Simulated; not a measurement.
# Charge state 0 of Li_Na in Na2WO4 (Fd-3m), part 2 of 2

Wanted: the geometry of Li_Na at charge 0 in Na2WO4 (Fd-3m), and the states that it brings. We take a cell of 56 host atoms with 1 Na taken out and 1 Li put in.

Plane-wave PAW DFT, PBEsol; relaxation and single points of a defect supercell.

So far: The structure; Relaxing the atoms, PBEsol.

## 3. Single point

Level of this step: plane-wave PAW DFT, PBEsol; single point of a neutral defect supercell on the structure relaxed with PBEsol.

Defect states can disperse in a cell of this size, so the energy is taken again at a 2×2×2 shifted mesh, on the relaxed structure. This run also reports how far each state near the gap is spread.

The sampling is now a 2×2×2 shifted mesh.

q0.point/input.yaml reads:

```yaml
crystal:
  checkpoint: "../q0.relax.run"
  host: checkpoint
basis:
  ecutwfc: 420
  xc_grid: 2
hamiltonian:
  xc: pbesol
kpoints:
  mp_grid: { grid: [2, 2, 2], shift: [0.5, 0.5, 0.5] }
scf:
  occupations: { method: fermi_dirac, width: 0.01 }
  max_iter: 100
output:
  forces: true
  eigenvalues: true
  charged_corrections:
    epsilon: 2.87
    static_epsilon: 6.09
    defect_position: [0.875, 0.375, 0.625]
  eigenstates: { localisation: true }
  populations: true
  band_densities: [{ bands: [v1, v1] }, { bands: [c1, c1] }]
  write_density: true
  write_potential: true
  volumetric_format: npy
checkpoint:
  read: "../q0.relax.run"
  write: "../q0.point.run"
  compress: false
  write_wavefunctions: false
  write_every: 100000
```

Command:

```sh
$ dft run input.yaml --threads 4 --pin off --max-ram 7536MiB --backend cpu --events-out ev --progress --plain --runs-dir out
```

Numbers of over 12 decimals in the logs are rounded to 6 here.

The log of the run:

```text
[...]
crystal.checkpoint: the structure is that of <dir>, a `relax` run, at its step 13: its result, under pbesol at a charge of 0 e; 56 atoms read, 0 with a starting moment; crystal.structure_sha256 for this input is
[...]
Crystal: 56 atoms, lattice volume = 755.835 Å³
Basis set: ecut = 420 eV, 14771 PW (Γ), exchange–correlation on 128×128×128 points (8 copies of the dense FFT grid, shifted against one another)
Bands: 277, of which v1, the nominal top of the filled ones, is band 221 counted from 1 (220 counted from 0)
Symmetry: 1 space group operations
[...]
k-points: 4 of 8 (time reversal used)
[...]
Stability of the state it starts from, as read at its close in the unpolarized treatment: not read negative (Ritz values of 1 − χ₀K, real part plus size of imaginary part, from 0.81 to 1.2, by its mixing steps under no symmetry)
[...]
iter 1 solved again at ethr=5.86e-7 eV; its pass at ethr=3.10e-3 eV (dr2=2.59e-3 eV) is discarded
[...]
SCF iter   5: F=-122380.414856 eV  HF=-122380.414856 eV  |F-HF|=3.49e-10  |Δ(HF+E_count)|=   2.22e-8  Δρ=2.33e-6  dr2=3.71e-8  ethr=2.26e-11  ⟨swp⟩=9.2  Hψ=6477  notcnv=0
SCF 1 converged in 5 iterations: F = -122380.414856 eV  dr2 = 3.71e-8
[...]
SCF converged after 5 iterations
Free energy (F): -122380.414856 eV
[...]
Internal energy: -122380.414856 eV  (E = F + TS)
E sigma→0 (E₀):  -122380.414856 eV
Fermi energy:    6.877591 eV
[...]
--- Forces (eV/Å), atoms counted from 1 ---
  atom   1  Na    -0.00120719     0.00068087    -0.00049426
  atom   2  Na     0.00143168    -0.00008208     0.00175863
  atom   3  Na     0.00063025     0.00001234     0.00089341
  [... 3 atoms left out ...]
  atom   7  Na     0.00091703    -0.00128407     0.00021176
  [... 3 atoms left out ...]
  atom  11  Li    -0.00100100    -0.00336119    -0.00279564
  [... 2 atoms left out ...]
  atom  14  Na    -0.00085502     0.00056904     0.00078743
  [... 13 atoms left out ...]
  atom  28  O      0.00471873     0.00048724     0.00118089
  atom  29  O      0.00678667     0.00052771     0.00320749
  [... 9 atoms left out ...]
  atom  39  O      0.00148716     0.00000818    -0.00147092
  [... 3 atoms left out ...]
  atom  43  O     -0.00477150     0.00484614     0.00124947
  [... 3 atoms left out ...]
  atom  47  O     -0.00478261     0.00036887    -0.00244286
  [... 7 atoms left out ...]
  atom  55  O     -0.00218208     0.00127189     0.00169895
  [... 1 atom left out ...]
  max |Σ_I F_I| component: 1.26e-4 eV/Å
--- Band table (eV) ---
[...]
[... further k-points left out ...]
--- Löwdin populations: 56 sites ---
  site symbol       q [e]
     0     Na      8.2635
     1     Na      8.2645
     2     Na      8.2629
  [... 3 atoms left out ...]
     6     Na      8.2632
  [... 3 atoms left out ...]
    10     Li      2.2718
  [... 2 atoms left out ...]
    13     Na      8.2628
  [... 13 atoms left out ...]
    27      O      6.7271
    28      O      6.7373
  [... 9 atoms left out ...]
    38      O      6.7536
  [... 3 atoms left out ...]
    42      O      6.7510
  [... 3 atoms left out ...]
    46      O      6.7431
  [... 7 atoms left out ...]
    54      O      6.7250
  [... 1 atom left out ...]
  spilling = 0.004711 (of n_electrons = 442.000000)
--- Band densities, each state counted as filled ---
  window                                       electrons  max residual (eV)  cut levels
  bands: [v1, v1]                               2.000000            7.9e-10           0
  bands: [c1, c1]                               2.000000             8.3e-5           0
```

It took 54 s on 4 threads of Arm Neoverse V1, shared host; peak memory 3.8 GiB; 3.5 min of CPU time.

Reading the cycles: dr2 is the Hartree energy of the density residual (eV), the measure of convergence; HF is the Harris–Foulkes estimate of the energy, which meets the free energy F at convergence.

Under PBEsol at a 2×2×2 shifted mesh the largest force component on this structure is 0.01 eV/Å.

States next to the filling edge at the first k-point, on the run's own zero (eigenstates.tsv). The participation number counts the atoms that a state is spread over, of 56; bands count from 0.

| spin | band | energy (eV) | occupation | participation | largest share on | share |
| --- | --- | --- | --- | --- | --- | --- |
| both | 215 | 4.159 | 2.00 | 26.0 | O55 | 0.08 |
| both | 216 | 4.170 | 2.00 | 26.9 | O50 | 0.07 |
| both | 217 | 4.187 | 2.00 | 26.7 | O25 | 0.08 |
| both | 218 | 4.228 | 2.00 | 28.2 | O29 | 0.07 |
| both | 219 | 4.236 | 2.00 | 20.7 | O55 | 0.13 |
| both | 220 | 4.244 | 2.00 | 24.4 | O28 | 0.10 |
| both | 221 | 9.503 | 0.00 | 14.7 | W21 | 0.17 |
| both | 222 | 9.518 | 0.00 | 13.8 | W19 | 0.21 |
| both | 223 | 9.534 | 0.00 | 18.3 | W21 | 0.15 |
| both | 224 | 9.548 | 0.00 | 20.1 | W18 | 0.11 |
| both | 225 | 9.555 | 0.00 | 17.8 | W23 | 0.13 |

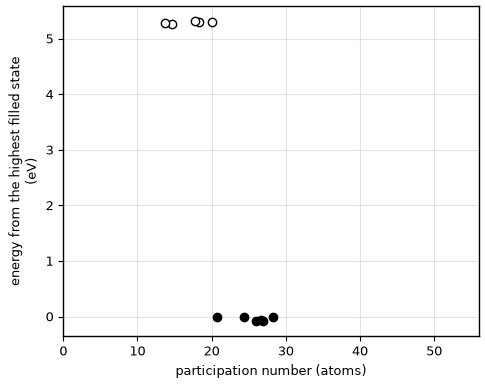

States next to the filling edge at the first k-point: energy against spread. Filled marks are occupied, open marks empty.

Under PBEsol at the first k-point of a 2×2×2 shifted mesh, the highest filled state is spread over 24 of 56 atoms, and the lowest empty one, 5.26 eV above it, is spread over 15 of 56 atoms.

Löwdin populations of the atoms near the centre, and their excess over far atoms of the same element, which can also hold differences between inequivalent host sites (the log counts sites from 0):

| atom | distance from the centre (Å) | electrons | excess |
| --- | --- | --- | --- |
| Li11 | 0.19 | 2.272 | - |
| O43 | 2.29 | 6.751 | 0.015 |
| O29 | 2.29 | 6.737 | 0.002 |
| O47 | 2.30 | 6.743 | 0.008 |
| O39 | 2.30 | 6.754 | 0.018 |
| O55 | 2.32 | 6.725 | -0.011 |
| O28 | 2.33 | 6.727 | -0.008 |
| Na14 | 3.17 | 8.263 | -0.001 |

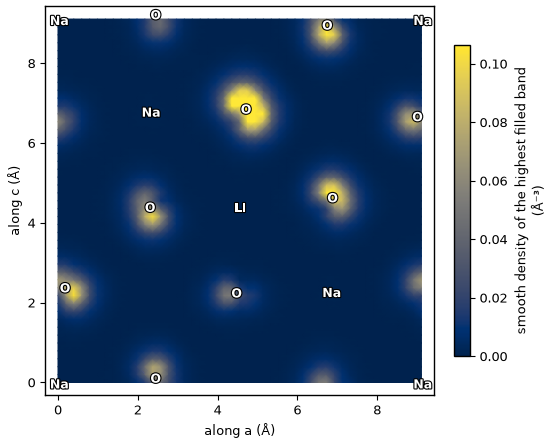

Smooth density of the highest filled band in the ac plane at fractional y = 0.375, through the centre, with atoms of Na and Li and O within 0.45 Å of it.

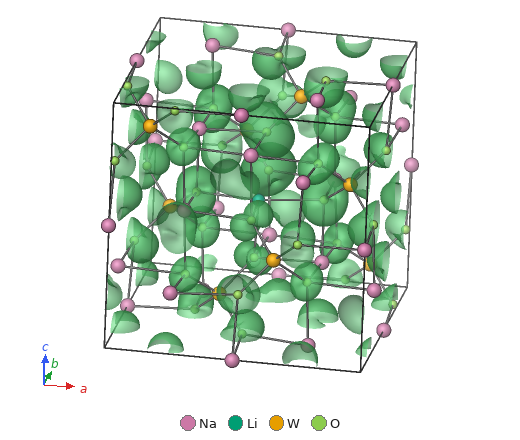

Surface of smooth density of the highest filled band = 0.0079 Å⁻³, which holds about 70 % of the integral of its size.

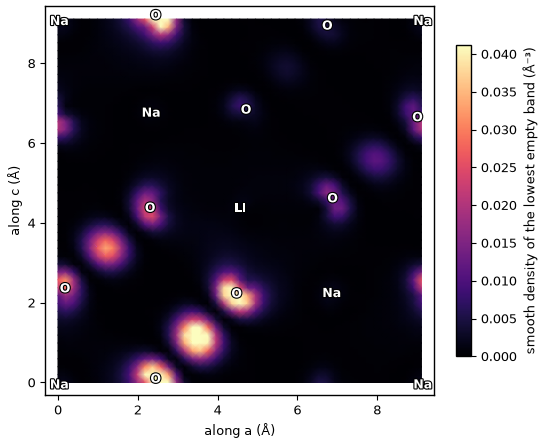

Smooth density of the lowest empty band in the ac plane at fractional y = 0.375, through the centre, with atoms of Na and Li and O within 0.45 Å of it.

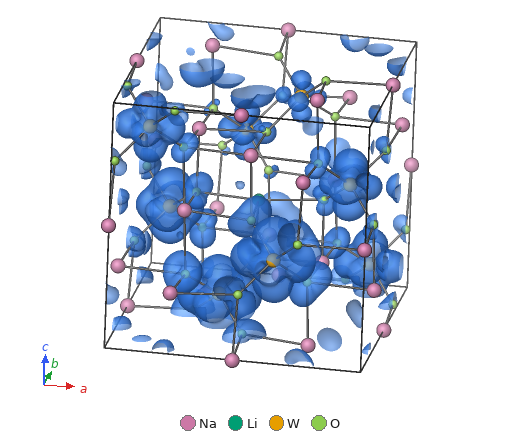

Surface of smooth density of the lowest empty band = 0.0072 Å⁻³, which holds about 70 % of the integral of its size.

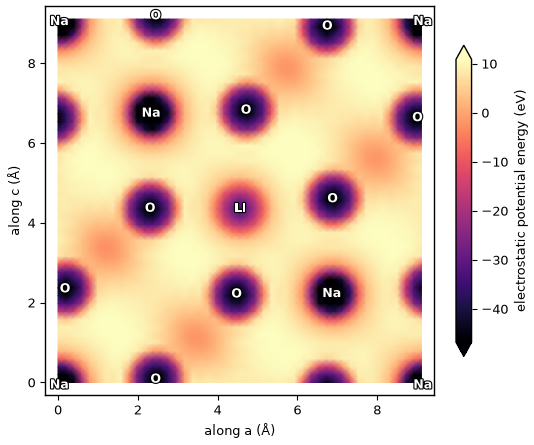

Electrostatic potential energy in the ac plane at fractional y = 0.375, through the centre, with atoms of Na and Li and O within 0.45 Å of it. With pseudopotentials it is smooth inside the atoms' cores, unlike the true potential.

## 4. Results

```
charge                                                                 : 0
total moment                                                           : none, the run has no spin polarisation
energy gained in the first finished relaxation of this state as set up : 1.18 eV, from the randomly displaced start
largest displacement from the ideal sites                              : 0.18 Å
neighbours of Li11                                                     : O 2.14, O 2.17, O 2.26, O 2.33, O 2.45, O 2.48 Å
move of Li11 off its site                                              : 0.18 Å
highest filled state at the first k-point                              : spread over 24 of 56 atoms
lowest empty state at the first k-point                                : 5.26 eV above it, spread over 15 of 56 atoms
```

In words: At charge 0 the cell relaxes by 1.18 eV from its start (a figure that depends in part on that start) in its first finished relaxation; after the last one (PBEsol) atoms stand up to 0.18 Å from the ideal sites; at the first k-point the highest filled state is spread over 24 of 56 atoms and the lowest empty one lies 5.26 eV above it. place-levels (PBEsol) holds charge 0 at 0 μB, and puts (+1/0) at 0.00 eV (with band filling) and (0/−1) at 5.02 eV (with band filling) above the valence top, with a gap of 4.98 eV. The energy fell by 1.180 eV from the randomly displaced start; against the sites as typed, Li11 ends farthest off, by 0.18 Å, once the mean shift is taken out. Limits: PBEsol makes the gap too small and tends to spread out bound carriers; spin–orbit coupling, which can matter with heavy atoms, is left out.

[Logs are printed without paths, hosts, clocks, repeated set-up lines and the standing remarks that a program may print on its own settings, such as how far it seeks lower states.]

[Hosts, paths, dates, database ids (printed as entryN), source tags and the programs' standing remarks are cut or masked in the printed files.]

[A defect's name tells the site on which it was built; relaxed atoms can leave that site.]

[For some hosts the program warned that the k-mesh of the response run may be too coarse for force constants and the static dielectric constant; such warnings are not shown here.]
